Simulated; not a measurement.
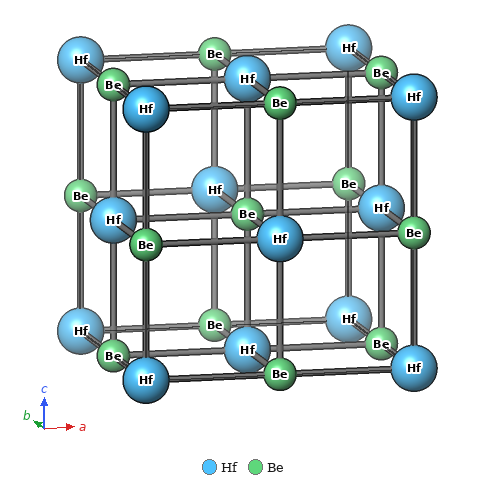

Ball-and-stick model, viewed slightly off an axis. The parallelepiped is the conventional unit cell. Cell: a = 5.10 Å, b = 5.10 Å, c = 5.10 Å, α = 90.00°, β = 90.00°, γ = 90.00°.

The initial geometry was a structure type filled with these elements by a generator (whether the compound takes this form wasn't checked). Earlier steps of the study, as a rule a relaxation of our own, may have changed the cell and positions, so they can lie some per cent off the listed ones. It was the input of a calculation with the program.

### What is this?

The material is HfBe. It belongs to space group Fm-3m (No. 225) and has a face-centred cubic lattice. The arrangement is known as rock salt (NaCl type). With Z = 4, the cell contains 4 Hf, 4 Be. Hf bonds to six Be in an octahedral arrangement at about 2.6 Å. Each Be atom has six Hf in an octahedral arrangement at about 2.6 Å around it. Not all metal-metal contacts are counted. The bonds build a three-dimensional framework.

Run with DFT PBE, scalar-relativistic, plane waves, PAW and these settings: E_cut = 420 eV, k-points about 0.12 Å⁻¹ apart, Gaussian smearing of 0.1 eV, no spin polarisation.

### Classify it as metallic or gapped, with the value.

A metal: bands cross the Fermi level.

### What net charge does each kind of atom have (Bader)?

Hf +0.91 e; Be -0.91 e.

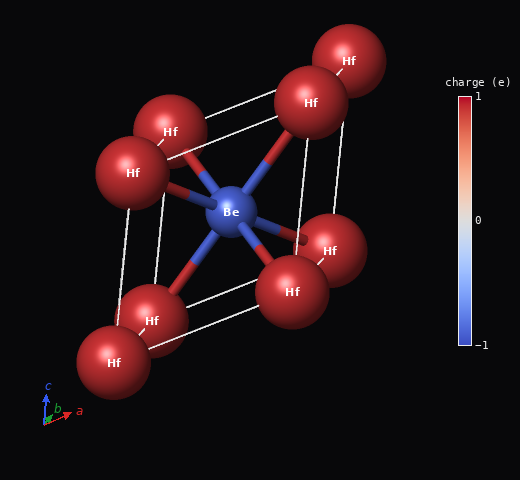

The atoms coloured by those charges. The run's cell of 2 atoms is drawn, so axes and origin can differ from the first picture.

### Has the structure come to rest?

Yes. All forces vanish to within 0.01 eV/Å. The pressure is 0.0 GPa, close to zero.

Run time: the PBE single point behind this (2 atoms in its input) took 20 s of wall time on one thread of AMD EPYC 7B13 (Zen 3), with a peak memory of 0.48 GiB. The command was `dft run input.yaml --threads 1 --pin off --max-ram 2560MiB --backend cpu --events-out ev --progress --plain --runs-dir out`. The host was shared, and the program was a development build.
